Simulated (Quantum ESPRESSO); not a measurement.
# Angle-resolved view of bilayer T-TiS2, part 5 of 9

Wanted: the bands by layer, the work function or ionisation potential, and valence spectra of bilayer T-TiS2.

Quantum ESPRESSO 7.5; DFT, PBE, plane waves, ultrasoft GBRV pseudopotentials, scalar-relativistic.

So far. Step 2 (The crystal that the slab is cut from: self-consistent …): The run ends at a pressure of 0.41 GPa, with forces up to 0.15 eV/Å. Step 4 (Projected DOS and spectra): The DOS rests on a finite mesh, so a small value at the Fermi level is uncertain. At the Fermi level the DOS is 0.46 states/eV a cell, and on the broadened curves S 3p holds 47 % of the total there.

## 6. Self-consistent run

The self-consistent run comes first.

The input, scf.in:

```
&control
  calculation = 'scf'
  prefix = 'pes'
  outdir = './tmp'
  pseudo_dir = './pp'
  tprnfor = .true.
/
&system
  ibrav = 0
  nat = 6
  ntyp = 2
  ecutwfc = 40.0
  ecutrho = 200.0
  occupations = 'smearing'
  nbnd = 32
  smearing = 'fd'
  degauss = 0.00147
/
&electrons
  conv_thr = 3.6e-08
  mixing_beta = 0.3
  electron_maxstep = 120
  mixing_mode = 'local-TF'
/
ATOMIC_SPECIES
S 32.0600 s_pbe_v1.4.uspp.F.UPF
Ti 47.8670 ti_pbe_v1.4.uspp.F.UPF
CELL_PARAMETERS angstrom
 3.354603430 0.000000000 0.000000000
 -1.677301720 2.905171790 0.000000000
 0.000000000 0.000000000 23.542500000
ATOMIC_POSITIONS crystal
S 0.333333330 0.666666670 0.681897500
Ti 0.000000000 0.000000000 0.620438530
S 0.666666670 0.333333330 0.559514180
S 0.333333330 0.666666670 0.440485820
Ti 0.000000000 0.000000000 0.379561470
S 0.666666670 0.333333330 0.318102500
K_POINTS automatic
12 12 1 0 0 0
```

Run with:

```
$ OMP_NUM_THREADS=1 mpirun -n 4 pw.x -nk 4 -in scf.in > scf.out
```

The program printed:

```text
[banner, memory and clock lines left out]
Program PWSCF v.7.5 starts

          URL

     Message from routine setup:
     using ibrav=0 with symmetry is DISCOURAGED, use correct ibrav instead

     G-vector sticks info

     bravais-lattice index     =            0
     lattice parameter (alat)  =       6.3393  a.u.
     unit-cell volume          =    1548.3252 (a.u.)^3
     number of atoms/cell      =            6
     number of atomic types    =            2
     number of electrons       =        48.00
     number of Kohn-Sham states=           32
     kinetic-energy cutoff     =      40.0000  Ry
     charge density cutoff     =     200.0000  Ry
     scf convergence threshold =      3.6E-08
     mixing beta               =       0.3000
     number of iterations used =            8  local-TF  mixing
     Exchange-correlation=  SLA  PW   PBX  PBC
                           (   1   4   3   4   0   0   0)

     celldm(1)=   6.339282  celldm(2)=   0.000000  celldm(3)=   0.000000
     celldm(4)=   0.000000  celldm(5)=   0.000000  celldm(6)=   0.000000

     crystal axes: (cart. coord. in units of alat)
               a(1) = (   1.000000   0.000000   0.000000 )
               a(2) = (  -0.500000   0.866025   0.000000 )
               a(3) = (   0.000000   0.000000   7.017968 )

     reciprocal axes: (cart. coord. in units 2 pi/alat)
               b(1) = (  1.000000  0.577350 -0.000000 )
               b(2) = (  0.000000  1.154701  0.000000 )
               b(3) = (  0.000000 -0.000000  0.142491 )

     PseudoPot. # 1 for S  read from file:
     ./pp/s_pbe_v1.4.uspp.F.UPF
     Pseudo is Ultrasoft + core correction, Zval =  6.0
     Generated by new atomic code, or converted to UPF format
     Using radial grid of  907 points,  6 beta functions with:
                l(1) =   0
                l(2) =   0
                l(3) =   1
                l(4) =   1
                l(5) =   2
                l(6) =   2
     Q(r) pseudized with  8 coefficients,  rinner =    1.300   1.300   1.300
                                                       1.300   1.300

     PseudoPot. # 2 for Ti read from file:
     ./pp/ti_pbe_v1.4.uspp.F.UPF
     Pseudo is Ultrasoft + core correction, Zval = 12.0
     Generated by new atomic code, or converted to UPF format
     Using radial grid of  851 points,  6 beta functions with:
                l(1) =   0
                l(2) =   0
                l(3) =   1
                l(4) =   1
                l(5) =   2
                l(6) =   2
     Q(r) pseudized with  6 coefficients,  rinner =    1.000   1.000   1.000
                                                       1.000   1.000

     atomic species   valence    mass     pseudopotential
     S                 6.00    32.06000     S ( 1.00)
     Ti               12.00    47.86700     Ti( 1.00)

     12 Sym. Ops., with inversion, found

   Cartesian axes

     site n.     atom                  positions (alat units)
         1        S      tau(   1) = (  -0.0000000   0.5773503   4.7855349  )
         2        Ti     tau(   2) = (   0.0000000   0.0000000   4.3542178  )
         3        S      tau(   3) = (   0.5000000   0.2886751   3.9266527  )
         4        S      tau(   4) = (  -0.0000000   0.5773503   3.0913155  )
         5        Ti     tau(   5) = (   0.0000000   0.0000000   2.6637503  )
         6        S      tau(   6) = (   0.5000000   0.2886751   2.2324332  )

     number of k points=    19  Fermi-Dirac smearing, width (Ry)=  0.0015
                       cart. coord. in units 2pi/alat
        k(    1) = (   0.0000000   0.0000000   0.0000000), wk =   0.0138889
        k(    2) = (   0.0000000   0.0962250   0.0000000), wk =   0.0833333
        k(    3) = (   0.0000000   0.1924501   0.0000000), wk =   0.0833333
        k(    4) = (   0.0000000   0.2886751   0.0000000), wk =   0.0833333
        k(    5) = (   0.0000000   0.3849002   0.0000000), wk =   0.0833333
        k(    6) = (   0.0000000   0.4811252   0.0000000), wk =   0.0833333
        k(    7) = (   0.0000000  -0.5773503   0.0000000), wk =   0.0416667
        k(    8) = (   0.0833333   0.1443376   0.0000000), wk =   0.0833333
        k(    9) = (   0.0833333   0.2405626   0.0000000), wk =   0.1666667
        k(   10) = (   0.0833333   0.3367877   0.0000000), wk =   0.1666667
        k(   11) = (   0.0833333   0.4330127   0.0000000), wk =   0.1666667
        k(   12) = (   0.0833333   0.5292377   0.0000000), wk =   0.1666667
        k(   13) = (   0.1666667   0.2886751   0.0000000), wk =   0.0833333
        k(   14) = (   0.1666667   0.3849002   0.0000000), wk =   0.1666667
        k(   15) = (   0.1666667   0.4811252   0.0000000), wk =   0.1666667
        k(   16) = (   0.1666667   0.5773503   0.0000000), wk =   0.0833333
        k(   17) = (   0.2500000   0.4330127   0.0000000), wk =   0.0833333
        k(   18) = (   0.2500000   0.5292377   0.0000000), wk =   0.1666667
        k(   19) = (   0.3333333   0.5773503   0.0000000), wk =   0.0277778

     Dense  grid:    74019 G-vectors     FFT dimensions: (  30,  30, 216)

     Smooth grid:    52949 G-vectors     FFT dimensions: (  25,  25, 180)

     Check: negative core charge=   -0.000002

     Initial potential from superposition of free atoms

     starting charge      45.9998, renormalised to      48.0000

     negative rho (up, down):  5.977E-03 0.000E+00
     Starting wfcs are   36 randomized atomic wfcs

     per-process dynamical memory:    70.6 Mb

     Self-consistent Calculation

     iteration #  1     ecut=    40.00 Ry     beta= 0.30
     Davidson diagonalization with overlap
     ethr =  1.00E-02,  avg # of iterations =  2.2

     Threshold (ethr) on eigenvalues was too large:
     Diagonalizing with lowered threshold

     Davidson diagonalization with overlap
     ethr =  7.13E-04,  avg # of iterations =  2.0

     negative rho (up, down):  4.713E-03 0.000E+00

     total energy              =    -335.55003034 Ry
     estimated scf accuracy    <       0.44952353 Ry

     iteration #  2     ecut=    40.00 Ry     beta= 0.30
     Davidson diagonalization with overlap
     ethr =  9.37E-04,  avg # of iterations =  1.0

     negative rho (up, down):  3.161E-03 0.000E+00

     total energy              =    -335.42266454 Ry
     estimated scf accuracy    <       0.32472040 Ry

     iteration #  3     ecut=    40.00 Ry     beta= 0.30
     Davidson diagonalization with overlap
     ethr =  6.77E-04,  avg # of iterations =  2.0

     negative rho (up, down):  3.089E-03 0.000E+00

     total energy              =    -335.46407158 Ry
     estimated scf accuracy    <       0.04286866 Ry

[...]
iteration #  8     ecut=    40.00 Ry     beta= 0.30
     Davidson diagonalization with overlap
     ethr =  2.40E-05,  avg # of iterations =  3.6

     negative rho (up, down):  4.367E-03 0.000E+00

     total energy              =    -335.45937655 Ry
     estimated scf accuracy    <       0.01103712 Ry

     iteration #  9     ecut=    40.00 Ry     beta= 0.30
     Davidson diagonalization with overlap
     ethr =  2.30E-05,  avg # of iterations =  2.2

     negative rho (up, down):  4.129E-03 0.000E+00

     total energy              =    -335.46210750 Ry
     estimated scf accuracy    <       0.00417853 Ry

     iteration # 10     ecut=    40.00 Ry     beta= 0.30
     Davidson diagonalization with overlap
     ethr =  8.71E-06,  avg # of iterations =  1.2

     negative rho (up, down):  6.415E-03 0.000E+00

     total energy              =    -335.46169525 Ry
     estimated scf accuracy    <       0.00266714 Ry

     iteration # 11     ecut=    40.00 Ry     beta= 0.30
     Davidson diagonalization with overlap
     ethr =  5.56E-06,  avg # of iterations =  1.8

     negative rho (up, down):  6.044E-03 0.000E+00

     total energy              =    -335.46191461 Ry
     estimated scf accuracy    <       0.00021572 Ry

     iteration # 12     ecut=    40.00 Ry     beta= 0.30
     Davidson diagonalization with overlap
     ethr =  4.49E-07,  avg # of iterations =  3.7

     negative rho (up, down):  5.440E-03 0.000E+00

     total energy              =    -335.46195108 Ry
     estimated scf accuracy    <       0.00014094 Ry

     iteration # 13     ecut=    40.00 Ry     beta= 0.30
     Davidson diagonalization with overlap
     ethr =  2.94E-07,  avg # of iterations =  3.3

     negative rho (up, down):  5.527E-03 0.000E+00

     total energy              =    -335.46193961 Ry
     estimated scf accuracy    <       0.00013913 Ry

     iteration # 14     ecut=    40.00 Ry     beta= 0.30
     Davidson diagonalization with overlap
     ethr =  2.90E-07,  avg # of iterations =  2.4

     negative rho (up, down):  5.619E-03 0.000E+00

     total energy              =    -335.46196447 Ry
     estimated scf accuracy    <       0.00001137 Ry

     iteration # 15     ecut=    40.00 Ry     beta= 0.30
     Davidson diagonalization with overlap
     ethr =  2.37E-08,  avg # of iterations =  2.2

     negative rho (up, down):  5.626E-03 0.000E+00

     total energy              =    -335.46196474 Ry
     estimated scf accuracy    <       0.00000281 Ry

     iteration # 16     ecut=    40.00 Ry     beta= 0.30
     Davidson diagonalization with overlap
     ethr =  5.86E-09,  avg # of iterations =  2.3

     negative rho (up, down):  5.628E-03 0.000E+00

     total energy              =    -335.46196525 Ry
     estimated scf accuracy    <       0.00000016 Ry

     iteration # 17     ecut=    40.00 Ry     beta= 0.30
     Davidson diagonalization with overlap
     ethr =  3.43E-10,  avg # of iterations =  3.9

     negative rho (up, down):  5.632E-03 0.000E+00

     total energy              =    -335.46196529 Ry
     estimated scf accuracy    <       0.00000011 Ry

     iteration # 18     ecut=    40.00 Ry     beta= 0.30
     Davidson diagonalization with overlap
     ethr =  2.31E-10,  avg # of iterations =  2.1

     negative rho (up, down):  5.634E-03 0.000E+00

     End of self-consistent calculation

          k = 0.0000 0.0000 0.0000 (  6605 PWs)   bands (ev):

   -56.5479 -56.5479 -32.7857 -32.7856 -32.7300 -32.7300 -32.7300 -32.7300
   -12.8118 -12.5727 -11.6127 -11.3135  -4.1876  -3.3557  -1.6705  -1.6705
    -1.6451  -1.6451  -1.0276   0.1713   1.0802   1.0802   1.1755   1.1755
     1.5413   1.5413   1.5507   1.5507   1.9702   2.3870   4.6275   4.6278

          k = 0.0000 0.0962 0.0000 (  6639 PWs)   bands (ev):

   -56.5469 -56.5469 -32.7836 -32.7835 -32.7404 -32.7404 -32.7324 -32.7324
   -12.7262 -12.4880 -11.5759 -11.2872  -4.0914  -3.2718  -2.0388  -1.8753
    -1.6464  -1.6142  -0.6764   0.2390   0.3779   0.4427   0.6639   0.7563
     1.6956   1.7120   1.9344   1.9582   2.1677   2.5721   4.3628   4.4941

          k = 0.0000 0.1925 0.0000 (  6657 PWs)   bands (ev):

   -56.5442 -56.5442 -32.7781 -32.7780 -32.7685 -32.7685 -32.7388 -32.7388
   -12.4808 -12.2463 -11.4721 -11.2145  -3.8250  -3.0571  -2.5659  -2.2706
    -1.5945  -1.5449  -0.8659  -0.7158  -0.3196   0.1627   0.2675   0.3631
     1.5813   1.6485   2.3569   2.3924   2.4709   2.8215   4.0020   4.1476

          k = 0.0000 0.2887 0.0000 (  6641 PWs)   bands (ev):

   -56.5404 -56.5404 -32.8071 -32.8071 -32.7700 -32.7699 -32.7475 -32.7475
   -12.1129 -11.8876 -11.3198 -11.1126  -3.5265  -2.9754  -2.8989  -2.5165
    -2.0183  -1.8145  -1.5740  -1.5011  -0.3627  -0.1889  -0.0696   0.1267
     1.3564   1.4634   2.5767   2.6310   2.6898   2.9684   3.9471   4.3528

          k = 0.0000 0.3849 0.0000 (  6633 PWs)   bands (ev):

[...]
k = 0.0000 0.4811 0.0000 (  6609 PWs)   bands (ev):

[...]
k = 0.0000-0.5774 0.0000 (  6610 PWs)   bands (ev):

[...]
k = 0.0833 0.1443 0.0000 (  6651 PWs)   bands (ev):

[...]
k = 0.0833 0.2406 0.0000 (  6654 PWs)   bands (ev):

[...]
k = 0.0833 0.3368 0.0000 (  6623 PWs)   bands (ev):

[...]
k = 0.0833 0.4330 0.0000 (  6616 PWs)   bands (ev):

[...]
k = 0.0833 0.5292 0.0000 (  6607 PWs)   bands (ev):

[...]
k = 0.1667 0.2887 0.0000 (  6617 PWs)   bands (ev):

[...]
k = 0.1667 0.3849 0.0000 (  6608 PWs)   bands (ev):

[...]
k = 0.1667 0.4811 0.0000 (  6586 PWs)   bands (ev):

[...]
k = 0.1667 0.5774 0.0000 (  6578 PWs)   bands (ev):

[...]
k = 0.2500 0.4330 0.0000 (  6594 PWs)   bands (ev):

[...]
k = 0.2500 0.5292 0.0000 (  6577 PWs)   bands (ev):

   -56.5315 -56.5315 -32.8547 -32.8547 -32.8104 -32.8104 -32.7517 -32.7516
   -11.0313 -10.9319 -10.8414 -10.8359  -3.6943  -3.6915  -3.3450  -3.1671
    -2.5995  -2.4764  -1.9087  -1.7802  -1.6716  -1.4061  -1.2637  -1.1468
     2.1080   2.2165   2.5869   2.7698   2.7907   2.8523   3.9864   4.2174

          k = 0.3333 0.5774 0.0000 (  6576 PWs)   bands (ev):

   -56.5310 -56.5310 -32.8360 -32.8360 -32.8354 -32.8354 -32.7507 -32.7506
   -10.9303 -10.9303 -10.8008 -10.8008  -3.4148  -3.4148  -3.2626  -3.1717
    -3.1717  -2.9863  -1.9077  -1.5788  -1.5788  -1.5652  -1.3566  -1.3566
     2.3253   2.3325   2.6117   2.6117   2.8031   2.8031   4.2087   4.2088

     the Fermi energy is     0.9895 ev

!    total energy              =    -335.46196528 Ry
     estimated scf accuracy    <       0.00000002 Ry
     smearing contrib. (-TS)   =      -0.00010230 Ry
     internal energy E=F+TS    =    -335.46186297 Ry

     The total energy is F=E-TS. E is the sum of the following terms:
     one-electron contribution =   -2014.18820418 Ry
     hartree contribution      =    1011.22115017 Ry
     xc contribution           =     -69.88224452 Ry
     ewald contribution        =     737.38743557 Ry

     convergence has been achieved in  18 iterations

     negative rho (up, down):  5.634E-03 0.000E+00

     Forces acting on atoms (cartesian axes, Ry/au):

     atom    1 type  1   force =    -0.00000000   -0.00000000    0.00100667
     atom    2 type  2   force =     0.00000000    0.00000000    0.00326797
     atom    3 type  1   force =     0.00000000    0.00000000    0.00215099
     atom    4 type  1   force =    -0.00000000    0.00000000   -0.00215099
     atom    5 type  2   force =    -0.00000000   -0.00000000   -0.00326797
     atom    6 type  1   force =     0.00000000   -0.00000000   -0.00100667

     Total force =     0.005713     Total SCF correction =     0.000483

     XML data file, charge density, pseudopotentials, collected wavefunctions

                                        0.00s GPU  (     343 calls)
```

Run time: 47 s. Hardware: 4 MPI ranks of Intel Xeon Platinum 8259CL at 2.50GHz (Skylake/Cascade Lake), shared host.

This step gave:

* free energy: -4564.1926 eV
* Fermi energy: 0.9895 eV

## 7. Planar potential and vacuum level

pp.x writes the bare plus Hartree potential and average.x takes its planar mean, whose flat part in the vacuum is the vacuum level.

The input, pp.in:

```
&inputpp
  prefix = 'pes'
  outdir = './tmp'
  filplot = 'v.dat'
  plot_num = 11
/
```

The input, average.in:

```
1
v.dat
1.0
400
3
3.779
```

Run with:

```
$ OMP_NUM_THREADS=1 pp.x -in pp.in > pp.out
$ OMP_NUM_THREADS=1 average.x < average.in > average.out
```

The program printed:

```text
[banner, memory and clock lines left out]
Program POST-PROC v.7.5 starts

          URL

     ./tmp/pes.save/

     IMPORTANT: XC functional enforced from input :
     Exchange-correlation= PBE
                           (   1   4   3   4   0   0   0)
     Any further DFT definition will be discarded
     Please, verify this is what you really want

     G-vector sticks info

     Check: negative core charge=   -0.000002

     negative rho (up, down):  5.634E-03 0.000E+00

     Calling punch_plot, plot_num =  11
     Writing data to file  v.dat
     Message from routine chdens:
     namelist plot not found or invalid, exiting
```

Run time: 3.7 s. Hardware: 1 MPI rank.

Numbers from this step:

- work function, upper face: 5.808 eV
- work function, lower face: 5.808 eV

The planar mean, electrostatic potential oscillates, so the rows of the table below give means over windows of 2 Å about each position, cut where the curve ends. Its maxima inside the range that stand out by 2 % of the span (Å: eV): 8.2: -5.53, 9.7: -5.78, 11.8: 4.65, 13.8: -5.78, 15.4: -5.53. Its minima: 7.5: -11.6, 8.9: -15.0, 10.4: -11.7, 13.2: -11.7, 14.6: -15.0, 16.0: -11.6.

From the Fermi level. The planar mean, electrostatic potential by z; means over each step:

```csv
z (Å),"planar mean, electrostatic potential (eV)"
0,5.81
2,5.81
4,5.80
6,4.28
8,-9.50
10,-8.78
12,1.18
14,-10.6
16,-6.26
18,5.45
20,5.81
22,5.81
```

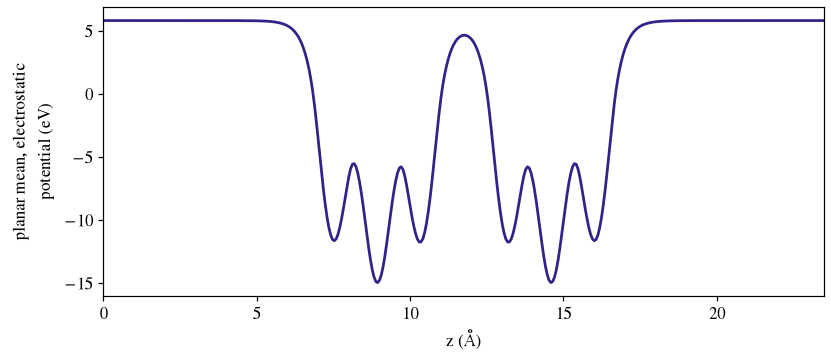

Planar mean, electrostatic potential against z.

(Continued in part 6 of 9.)

[Logs are printed without paths, hosts, clocks, repeated set-up lines and the standing remarks that a program may print on its own settings, such as how far it seeks lower states.]

[Hosts, paths, dates, database ids (printed as entryN), source tags and the programs' standing remarks are cut or masked in the printed files.]

[Maps of the electrostatic potential energy from the unnamed code leave out the sawtooth potential of an applied field or a dipole correction, so their vacuum need not be flat; work functions include it.]
